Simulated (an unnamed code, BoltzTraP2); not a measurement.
# Band extrema and thermoelectric coefficients of RbLuSe2

Wanted: the gap, valleys, effective masses and constant-relaxation-time transport of RbLuSe2.

Main program and level: unnamed code; DFT PBEsol, scalar-relativistic, plane waves, PAW.

### 1. The starting structure

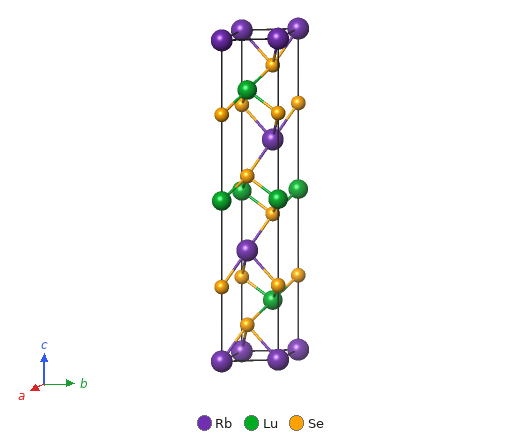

The starting structure, seen slightly off an axis (rubidium purple, lutetium green, selenium orange). This picture shows the conventional cell, with its axes. Bonds to atoms that aren't drawn are left out. Some periodic images of atoms are drawn too.

Structure file:

```cif
data_structure
_symmetry_space_group_name_H-M 'P 1'
_symmetry_Int_Tables_number 1
_cell_length_a 8.2245
_cell_length_b 8.2245
_cell_length_c 8.2245
_cell_angle_alpha 29.079
_cell_angle_beta 29.079
_cell_angle_gamma 29.079
_cell_volume 116.24
loop_
_atom_site_label
_atom_site_type_symbol
_atom_site_fract_x
_atom_site_fract_y
_atom_site_fract_z
_atom_site_occupancy
Rb1 Rb 0.00000 0.00000 0.00000 1
Lu2 Lu 0.50000 0.50000 0.50000 1
Se3 Se 0.23179 0.23179 0.23179 1
Se4 Se 0.76821 0.76821 0.76821 1
```

### 2. A first look on a coarse mesh

A cheap first run: it tells metal from semiconductor and sets the mesh and the occupations of what follows.

File input.yaml:

```yaml
crystal:
  lattice:
    - [2.0647, 1.192055, 7.871333]
    - [-2.0647, 1.192055, 7.871333]
    - [0.0, -2.38411, 7.871333]
  atoms:
    - { symbol: Rb, position: [1.0, 0.0, 0.0] }
    - { symbol: Lu, position: [0.5, 0.5, 0.5] }
    - { symbol: Se, position: [0.23179, 0.23179, 0.23179] }
    - { symbol: Se, position: [0.76821, 0.76821, 0.76821] }
kpoints:
  mp_grid: { grid: [6, 6, 6] }
hamiltonian:
  xc: pbesol
scf:
  occupations: { method: gaussian, width: 0.1 }
output:
  forces: true
  stress: true
  eigenvalues: true
```

On the command line:

```sh
$ dft run input.yaml --threads 2 --pin off --max-ram 5120MiB --backend cpu --events-out ev --progress --plain --runs-dir out
```

Numbers of over 12 decimals in the logs are rounded to 6 here.

Output:

```text
basis.fft_grid_basis auto: the FFT boxes are laid along the combinations [[1, 0, -1], [0, 1, -1], [0, 0, 1]] of the cell's own vectors, 4.129, 4.129 and 8.224 Å long. The dense box has 30×30×60 points. Along the cell's own vectors, as sized, it would have 60×60×60, 4.00 times as many. Of the 12 symmetry operations that the crystal satisfies within crystal.symmetry.tolerance (time reversal apart; of a slab, those that [...]
Engine: dft, x86_64-unknown-linux-gnu
Pseudopotentials: kind: paw
Pseudopotential: Rb, paw, valence charge 9, recommended cutoff 420 eV (normal), Rb.paw
Pseudopotential: Lu, paw, valence charge 25, recommended cutoff 420 eV (normal), Lu.paw
Pseudopotential: Se, paw, valence charge 16, recommended cutoff 420 eV (normal), Se.paw
Functional definition: PBEsol
  exchange = pbesol_x
  correlation = pbesol_c
Crystal: 4 atoms, lattice volume = 116.239 Å³
Basis set: ecut = 420 eV, 2253 PW (Γ), FFT grids on a1−a3, a2−a3, a3, exchange–correlation on 60×60×120 points (8 copies of the dense FFT grid, shifted against one another)
Bands: 40, of which v1, the nominal top of the filled ones, is band 33 counted from 1 (32 counted from 0)
Symmetry: 12 space group operations
Space group: R-3m (ITA 166), of the structure as read, at distance tolerance 4.9e-5 Å
k-points: 32 of 216
Non-local potential: Rb, projectors of the file, l = 0: 3, l = 1: 2, l = 2: 2
Non-local potential: Lu, projectors of the file, l = 0: 3, l = 1: 2, l = 2: 2, l = 3: 3
Non-local potential: Se, projectors of the file, l = 0: 2, l = 1: 2, l = 2: 3, l = 3: 1
PAW form: soft (Blöchl's): semilocal exchange-correlation on the pseudo side does not see the compensation charge
PAW frozen core: Rb, regenerated for the run's functional, and the local potential with it (the file was generated under x = pbe(κ = 0.804, μ = 0.219515), c = pbe(β = 0.066725))
PAW frozen core: Lu, regenerated for the run's functional, and the local potential with it (the file was generated under x = pbe(κ = 0.804, μ = 0.219515), c = pbe(β = 0.066725))
PAW frozen core: Se, regenerated for the run's functional, and the local potential with it (the file was generated under x = pbe(κ = 0.804, μ = 0.219515), c = pbe(β = 0.066725))
PAW one-centre angular grid: Rb, 110 points (default); XC on 64 Gauss nodes
PAW one-centre angular grid: Lu, 590 points (default); XC on 64 Gauss nodes
PAW one-centre angular grid: Se, 590 points (default); XC on 64 Gauss nodes
Initial density: superposition of atomic densities (neutral atoms: chi_scale 0, normalization atom), corrected by the library's trained network
Initial wavefunctions: pseudopotential atomic-orbital guess
Functional: x = pbesol(κ = 0.804, μ = 0.123457), c = pbesol(β = 0.046)
SCF iter   1: F=—  HF=-28683.627897 eV  |F-HF|=—  |Δ(HF+E_count)|=         —  Δρ=2.69e-3  dr2=1.59e-2  ethr=1.77e-3  ⟨swp⟩=7.8  Hψ=5722  notcnv=0
preconditioner: auto → Resta (q_TF=auto, 2.483 Å⁻¹)  ε∞=5.4  [insulator: Δε(μ)=1.754 eV  Ē_g=9.842 eV  σ=0.100 eV  W_gap=1.00  n_scr=30 (ndim 8)  ℏωp=20.7 eV  f_vac=0.094  D(μ)=0.00/eV (n_scr^D=0)  ε∞_Penn≈5.4]
SCF iter   2: F=—  HF=-28683.621361 eV  |F-HF|=—  |Δ(HF+E_count)|=   6.54e-3  Δρ=1.31e-3  dr2=3.18e-3  ethr=2.42e-5  ⟨swp⟩=2.9  Hψ=2692  notcnv=0  defer=7
SCF iter   3: F=—  HF=-28683.621141 eV  |F-HF|=—  |Δ(HF+E_count)|=   2.20e-4  Δρ=5.18e-4  dr2=3.02e-4  ethr=4.81e-6  ⟨swp⟩=2.0  Hψ=1780  notcnv=0  defer=2
automatic band count: iteration 3 solves 39 bands in place of 40: the levels show a gap, and the empty bands left out lie too high to hold charge; the band table lists the bands solved (type scf.n_extra_bands for more)
SCF iter   4: F=—  HF=-28683.621200 eV  |F-HF|=—  |Δ(HF+E_count)|=   5.87e-5  Δρ=3.70e-4  dr2=1.65e-4  ethr=4.57e-7  ⟨swp⟩=3.0  Hψ=3005  notcnv=0  defer=2
SCF iter   5: F=—  HF=-28683.621106 eV  |F-HF|=—  |Δ(HF+E_count)|=   9.35e-5  Δρ=1.13e-4  dr2=2.39e-5  ethr=2.51e-7  ⟨swp⟩=3.0  Hψ=2476  notcnv=0  defer=2
SCF iter   6: F=—  HF=-28683.621117 eV  |F-HF|=—  |Δ(HF+E_count)|=   1.11e-5  Δρ=3.93e-5  dr2=2.61e-6  ethr=3.63e-8  ⟨swp⟩=2.0  Hψ=2261  notcnv=0  defer=2
SCF iter   7: F=—  HF=-28683.621118 eV  |F-HF|=—  |Δ(HF+E_count)|=   1.15e-6  Δρ=1.44e-5  dr2=3.82e-7  ethr=3.95e-9  ⟨swp⟩=3.0  Hψ=2764  notcnv=0  defer=2
SCF iter   8: F=-28683.621119 eV  HF=-28683.621119 eV  |F-HF|=1.70e-8  |Δ(HF+E_count)|=   6.07e-7  Δρ=3.75e-6  dr2=2.33e-8  ethr=1.52e-10  ⟨swp⟩=12.8  Hψ=8518  notcnv=0
SCF 1 converged in 8 iterations: F = -28683.621119 eV  dr2 = 2.33e-8
  greatest PAW one-centre occupation: 1.000 electrons in one spin orbital (limit 2), on the Se atom at site 3 (counted from 0), in its partial waves of l = 2
SCF converged after 8 iterations
Free energy (F): -28683.621119 eV
Harris-Foulkes:  -28683.621119 eV  (|F-HF|=1.70e-8)
Internal energy: -28683.621119 eV  (E = F + TS)
E sigma→0 (E₀):  -28683.621119 eV
Fermi energy:    8.769310 eV
--- Per-component energies (eV) ---
  E_band       = -914.378497
  E_kinetic    = 850.293867
  E_local      = -15188.866933  (includes V_loc(G=0)·N_el)
  E_nonlocal   = -430.160584
  E_hartree    = 6848.448051
  E_xc         = -554.489415
  E_vxc        = -592.738995  (∫ρ·V_xc dr)
  E_paw        = -13558.791086  (= ΣΔE_a)
  E_vpaw       = 750.202388  (= ΣTr[D̂ρ^β])
  E_aug_tail   = -0.001168  (compensation charges beyond the density's cutoff)
  E_ewald      = -6653.386590
  E_core_change = 3.332739  (= ΣΔE_core)
  E_smearing   = -0.000000  (= −TS)
  E_closure    = 0.000000  (closes the sum)
  Σ components = -28683.621119   (vs F -28683.621119, Δ=0.00e0)
--- Forces (eV/Å), atoms counted from 1 ---
  atom   1  Rb    -0.00000000    -0.00000000     0.00000000
  atom   2  Lu     0.00000000     0.00000000     0.00000000
  atom   3  Se    -0.00000000    -0.00000000    -0.16520165
  atom   4  Se     0.00000000     0.00000000     0.16520165
  max |Σ_I F_I| component: 5.78e-19 eV/Å
--- Stress (GPa, compression-positive) ---
       -1.166231       0.000000      -0.000000
        0.000000      -1.166231      -0.000000
       -0.000000      -0.000000      -0.974643
  P = ⅓ Tr σ = -1.1024 GPa (-11.024 kbar)
--- Band table (eV; the first three rows and the last of 32) ---
  k-point 0: bands = [... 29 lower, 6.1974, 7.5094, 7.8623, 7.8623, 10.3932, 10.8589, 11.0413, 11.0413, ... 2 higher]
  k-point 1: bands = [... 29 lower, 6.2681, 6.6410, 7.4855, 7.5015, 10.6783, 11.0213, 11.5663, 11.9113, ... 2 higher]
  k-point 2: bands = [... 29 lower, 5.9151, 6.3784, 6.9998, 7.0374, 10.2311, 11.9204, 12.1800, 12.3225, ... 2 higher]
  k-point 31: bands = [... 29 lower, 6.2449, 6.5570, 7.7474, 7.7474, 10.8678, 11.0953, 11.0953, 11.6774, ... 2 higher]
```

Wall time 2.7 s (2 threads of Intel Xeon 6975P-C (Granite Rapids), shared host); peak memory 0.53 GiB.

In the SCF lines HF is the Harris–Foulkes energy and dr2 the Hartree energy of the density residual, in eV; the loop may stop once dr2 is under the threshold and the program's other checks hold. Hψ counts applications of the Hamiltonian.

Numbers from this step:

```yaml
free_energy: -28683.6211 eV
pressure: -1.102 GPa
energy_per_atom: -7170.9053 eV
volume_per_atom: 29.06 Å³
vbm_k: 0, 0, 0
cbm_k: 0, -0.5, -0.5
gap_on_the_ground_state_mesh: 1.816 eV
direct_gap_on_the_ground_state_mesh: 2.531 eV
```

Force by atom:

```
atom  x (eV/Å)  y (eV/Å)  z (eV/Å)   size
 Rb1     0.000     0.000     0.000  0.000
 Lu2     0.000     0.000     0.000  0.000
 Se3     0.000     0.000    -0.165  0.165
 Se4     0.000     0.000     0.165  0.165
```

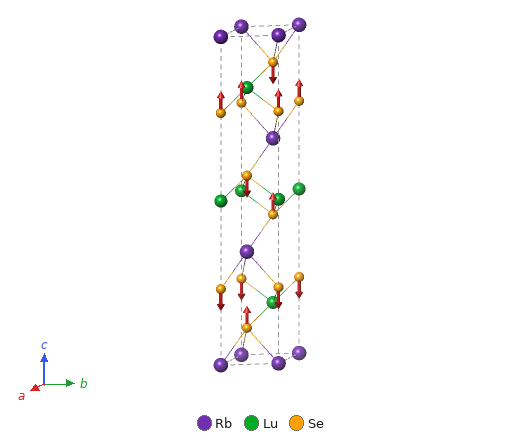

Force as arrows, the longest 0.165 eV/Å. Bonds to atoms that aren't drawn are left out. Some periodic images of atoms are drawn too.

The cell starts stretched (-1.1 GPa), and the mesh shows a gap of 1.82 eV.

### 3. Relaxing the structure

Band edges move by tens of meV for each per cent of volume, so cell and ions are relaxed before anything is read from the bands.

input.yaml, the sections that differ from step 2:

```yaml
kpoints:
  mp_grid: { grid: [9, 9, 9] }
scf:
  occupations: { method: gaussian, width: 0.02 }
relax:
  adjacent_minimum: "off"
  f_tol: 0.005
  max_steps: 80
  cell: { stress_tol: 0.05 }
# crystal, hamiltonian, output: as in step 2
```

Output:

```text
[...]
Crystal: 4 atoms, lattice volume = 116.239 Å³
Basis set: ecut = 420 eV, 2253 PW (Γ), FFT grids on a1−a3, a2−a3, a3, exchange–correlation on 60×60×120 points (8 copies of the dense FFT grid, shifted against one another)
Bands: 40, of which v1, the nominal top of the filled ones, is band 33 counted from 1 (32 counted from 0)
Symmetry: 12 space group operations
[...]
k-points: 85 of 729
[...]
SCF iter   1: F=—  HF=-28683.631404 eV  |F-HF|=—  |Δ(HF+E_count)|=         —  Δρ=2.76e-3  dr2=1.68e-2  ethr=1.77e-3  ⟨swp⟩=7.2  Hψ=15563  notcnv=0  defer=2
[...]
SCF iter   8: F=-28683.624228 eV  HF=-28683.624228 eV  |F-HF|=2.15e-8  |Δ(HF+E_count)|=   7.10e-7  Δρ=4.40e-6  dr2=2.89e-8  ethr=1.52e-10  ⟨swp⟩=13.6  Hψ=23888  notcnv=0
SCF 1 converged in 8 iterations: F = -28683.624228 eV  dr2 = 2.89e-8
[...]
relax step   1: F+E_penalty+E_count = -28683.62422822 eV  Δ(F+E_penalty+E_count) = +0.000e0 eV  max|allowed force component| = 1.649e-1 eV/Å  Δτ_max = 0.0000 Å  P = -1.116 GPa  Ω = 116.239 Å³  (8 SCF iters, dr2 threshold 1.00e-7 eV, accepted)
Crystal: 4 atoms, lattice volume = 113.119 Å³
Basis set: ecut = 420 eV, 2229 PW (Γ), FFT grids on a1−a3, a2−a3, a3, exchange–correlation on 60×60×120 points (8 copies of the dense FFT grid, shifted against one another)
[...]
iter 1 solved again at ethr=2.38e-5 eV; its pass at ethr=3.10e-3 eV (dr2=1.57e-2 eV) is discarded
[...]
SCF iter   8: F=-28683.626708 eV  HF=-28683.626708 eV  |F-HF|=5.04e-8  |Δ(HF+E_count)|=   8.79e-8  Δρ=9.15e-6  dr2=1.00e-7  ethr=6.06e-10  ⟨swp⟩=9.2  Hψ=21803  notcnv=0
SCF 2 converged in 8 iterations: F = -28683.626708 eV  dr2 = 1.00e-7
relax step   2: F+E_penalty+E_count = -28683.62670813 eV  Δ(F+E_penalty+E_count) = -2.480e-3 eV  max|allowed force component| = 2.523e-1 eV/Å  Δτ_max = 0.0355 Å  P = +0.689 GPa  Ω = 113.119 Å³  energy of the carried Pulay correction = +3.712e-4 eV  (8 SCF iters, dr2 threshold 4.00e-7 eV, accepted)
Crystal: 4 atoms, lattice volume = 113.641 Å³
Basis set: ecut = 420 eV, 2235 PW (Γ), FFT grids on a1−a3, a2−a3, a3, exchange–correlation on 60×60×120 points (8 copies of the dense FFT grid, shifted against one another)
[...]
SCF iter   7: F=-28683.634975 eV  HF=-28683.634975 eV  |F-HF|=1.11e-7  |Δ(HF+E_count)|=   6.81e-8  Δρ=5.92e-6  dr2=6.21e-8  ethr=6.06e-10  ⟨swp⟩=8.3  Hψ=21397  notcnv=0
SCF 3 converged in 7 iterations: F = -28683.634975 eV  dr2 = 6.21e-8
relax step   3: F+E_penalty+E_count = -28683.63497463 eV  Δ(F+E_penalty+E_count) = -8.267e-3 eV  max|allowed force component| = 1.828e-2 eV/Å  Δτ_max = 0.0298 Å  P = +0.016 GPa  Ω = 113.641 Å³  energy of the carried Pulay correction = +3.084e-4 eV  (7 SCF iters, dr2 threshold 4.00e-7 eV, accepted)
[...]
relax step   4: F+E_penalty+E_count = -28683.63503423 eV  Δ(F+E_penalty+E_count) = -5.960e-5 eV  max|allowed force component| = 2.911e-4 eV/Å  Δτ_max = 0.0027 Å  P = +0.005 GPa  Ω = 113.760 Å³  energy of the carried Pulay correction = +2.942e-4 eV  (6 SCF iters, dr2 threshold 2.09e-8 eV, accepted)
[...]
SCF iter   6: F=-28683.634749 eV  HF=-28683.634749 eV  |F-HF|=1.46e-11  |Δ(HF+E_count)|=  1.96e-10  Δρ=1.60e-7  dr2=2.55e-11  ethr=1.00e-12  ⟨swp⟩=5.8  Hψ=21853  notcnv=0
SCF 5 converged in 6 iterations: F = -28683.634749 eV  dr2 = 2.55e-11
relax step   5: F+E_penalty+E_count = -28683.63474932 eV  Δ(F+E_penalty+E_count) = +2.849e-4 eV  max|allowed force component| = 2.092e-4 eV/Å  Δτ_max = 0.0000 Å  P = +0.004 GPa  Ω = 113.760 Å³  stress off target by 1.20e-2 GPa  SCF on the basis re-selected at this cell (its energy is not comparable with the rows above)  (6 SCF iters)
basis re-selected at this cell: Δ(F+E_penalty+E_count) = +2.849e-4 eV, ΔP = -0.001 GPa vs the last step (what re-selecting the basis moved, of the pressure what is left beyond the Pulay correction that the steps carried, after the strain that the cell walked since its last selection, with what the two solves' SCF thresholds leave and, on support functions, any second-order correction that the steps lacked; it is no m [...]
SCF converged after 6 iterations
Free energy (F): -28683.634749 eV
[...]
Internal energy: -28683.634749 eV  (E = F + TS)
E sigma→0 (E₀):  -28683.634749 eV
Fermi energy:    9.054422 eV
[...]
--- Forces (eV/Å), atoms counted from 1 ---
  atom   1  Rb     0.00000000    -0.00000000    -0.00000000
  atom   2  Lu     0.00000000    -0.00000000     0.00000000
  atom   3  Se     0.00000000    -0.00000000    -0.00020916
  atom   4  Se    -0.00000000     0.00000000     0.00020916
  max |Σ_I F_I| component: 2.17e-19 eV/Å
--- Stress (GPa, compression-positive) ---
        0.000141       0.000000      -0.000000
        0.000000       0.000141       0.000000
       -0.000000       0.000000       0.012020
  P = ⅓ Tr σ = 0.0041 GPa (0.041 kbar)
--- Band table (eV; the first three rows and the last of 85) ---
  k-point 0: bands = [... 29 lower, 6.4200, 7.7770, 8.1611, 8.1611, 10.6959, 11.1748, 11.3304, 11.3304, ... 3 higher]
  k-point 1: bands = [... 29 lower, 6.4570, 7.4497, 7.7946, 7.9686, 11.0079, 11.1328, 11.6074, 11.8153, ... 3 higher]
  k-point 2: bands = [... 29 lower, 6.4222, 6.5414, 7.5873, 7.6625, 10.7850, 11.6162, 12.1619, 12.5230, ... 3 higher]
  k-point 84: bands = [... 29 lower, 6.4921, 7.2472, 7.5301, 7.8927, 11.0317, 11.6298, 11.7008, 12.2311, ... 3 higher]
--- Relaxed structure (4 steps of the walk, 4 accepted, 1 SCFs on fresh bases) ---
  F+E_penalty+E_count = -28683.63474932 eV   max|allowed force component| = 2.092e-4 eV/Å   (the final SCF, on the basis selected at the relaxed cell)
  cell:  # Å, volume = 113.7596 Å³
    - [2.046000, 1.181259, 7.844877]
    - [-2.046000, 1.181259, 7.844877]
    - [-1.253064504414641e-17, -2.362518, 7.844877]
  atoms:
    - { symbol: Rb, position: [1.0, 5.551115123125783e-17, 0.0] }
    - { symbol: Lu, position: [0.5, 0.5, 0.5] }
    - { symbol: Se, position: [0.231432, 0.231432, 0.231432] }
    - { symbol: Se, position: [0.768568, 0.768568, 0.768568] }
```

Elapsed: 34 s, on 2 threads; peak memory 0.7 GiB.

The steps of the relaxation:

```csv
step,energy less that of the first step (eV),largest force component (eV/Å),pressure (GPa),volume (Å³)
1,0.0000,0.1649,-1.12,116.24
2,-0.0025,0.2523,0.69,113.12
3,-0.0107,0.0183,0.02,113.64
4,-0.0108,0.0003,0.00,113.76
5*,-0.0105,0.0002,0.00,113.76
```

Relaxation steps marked * repeat the geometry before them on a plane-wave basis chosen anew for their cell, so energy and pressure can jump there.

Forces are held to the 12 operations that the run works with; a distortion that breaks them can't arise in this run.

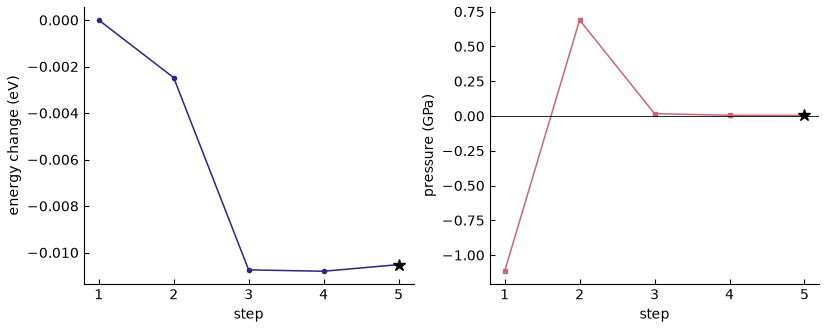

Energy and pressure along the relaxation. Stars mark steps on a basis chosen anew.

| conventional cell, symmetrised | before | after | change |
| --- | --- | --- | --- |
| a (Å) | 4.129 | 4.092 | -0.9 % |
| b (Å) | 4.129 | 4.092 | -0.9 % |
| c (Å) | 23.614 | 23.535 | -0.3 % |
| volume (Å³/atom) | 29.06 | 28.44 | -2.1 % |

Final coordinates:

```xyz
4
Lattice="2.0460 1.1813 7.8449 -2.0460 1.1813 7.8449 0.0000 -2.3625 7.8449" Properties=species:S:1:pos:R:3 pbc="T T T"
Rb    2.0460    1.1813    7.8449
Lu    0.0000    0.0000   11.7673
Se    0.0000    0.0000    5.4467
Se    0.0000    0.0000   18.0880
```

Numbers from this step:

* free energy: -28683.6347 eV
* pressure: 0.004101 GPa
* energy per atom: -7170.9087 eV
* volume per atom: 28.44 Å³
* CBM k: 0.1111, -0.4444, -0.4444
* gap on the ground-state mesh: 1.787 eV
* direct gap on the ground-state mesh: 2.535 eV

The relaxation ends with a largest force component of 2.1e-4 eV/Å and a pressure of 0.00 GPa.

### 4. Tighter thresholds

The runs that follow take small differences, which need a base closer to rest than an ordinary relaxation gives.

File input.yaml:

```yaml
crystal:
  lattice:
    - [2.0460003105, 1.18125883, 7.8448773578]
    - [-2.0460003105, 1.18125883, 7.8448773578]
    - [0.0, -2.3625176601, 7.8448773578]
  atoms:
    - { symbol: Rb, position: [1.0, 0.0, 0.0] }
    - { symbol: Lu, position: [0.5, 0.5, 0.5] }
    - { symbol: Se, position: [0.2314318572, 0.2314318572, 0.2314318572] }
    - { symbol: Se, position: [0.7685681428, 0.7685681428, 0.7685681428] }
kpoints:
  mp_grid: { grid: [9, 9, 9] }
hamiltonian:
  xc: pbesol
scf:
  occupations: { method: fixed }
output:
  forces: true
  stress: true
  eigenvalues: true
relax:
  adjacent_minimum: "off"
  f_tol: 0.001
  max_steps: 60
  cell: { stress_tol: 0.01 }
```

Output:

```text
[...]
Crystal: 4 atoms, lattice volume = 113.760 Å³
Basis set: ecut = 420 eV, 2235 PW (Γ), FFT grids on a1−a3, a2−a3, a3, exchange–correlation on 60×60×120 points (8 copies of the dense FFT grid, shifted against one another)
Bands: 40, of which v1, the nominal top of the filled ones, is band 33 counted from 1 (32 counted from 0)
Symmetry: 12 space group operations
[...]
--- Relaxed structure (2 steps of the walk, 2 accepted, 1 SCFs on fresh bases) ---
[...]
cell:  # Å, volume = 113.7706 Å³
    - [2.045901, 1.181202, 7.846396]
    - [-2.045901, 1.181202, 7.846396]
    - [0, -2.362403, 7.846396]
  atoms:
    - { symbol: Rb, position: [1.0, 0.0, 0.0] }
    - { symbol: Lu, position: [0.500000, 0.500000, 0.500000] }
    - { symbol: Se, position: [0.231432, 0.231432, 0.231432] }
    - { symbol: Se, position: [0.768568, 0.768568, 0.768568] }
[key lines of the parts left out:]
SCF converged after 8 iterations
Free energy (F): -28683.634750 eV
Fermi energy:    8.160536 eV
P = ⅓ Tr σ = -0.0010 GPa (-0.010 kbar)
```

The job ended after 23 s (2 threads; peak memory 0.68 GiB; 44 s of CPU time).

Little changed from the start: no atom moved by 0.005 Å and no cell edge by 0.1 %.

Numbers from this step:

| Item | Value |
| --- | --- |
| free energy | -28683.6348 eV |
| pressure | -0.001036 GPa |
| direct gap on the ground-state mesh | 2.533 eV |

(Part 1 of 3 ends here.)

[Launcher and loader lines and one remark on files are left out of these logs.]

[Logs are printed without paths, hosts, clocks, repeated set-up lines and the standing remarks that a program may print on its own settings, such as how far it seeks lower states.]

[Hosts, paths, dates, database ids (printed as entryN), source tags and the programs' standing remarks are cut or masked in the printed files.]
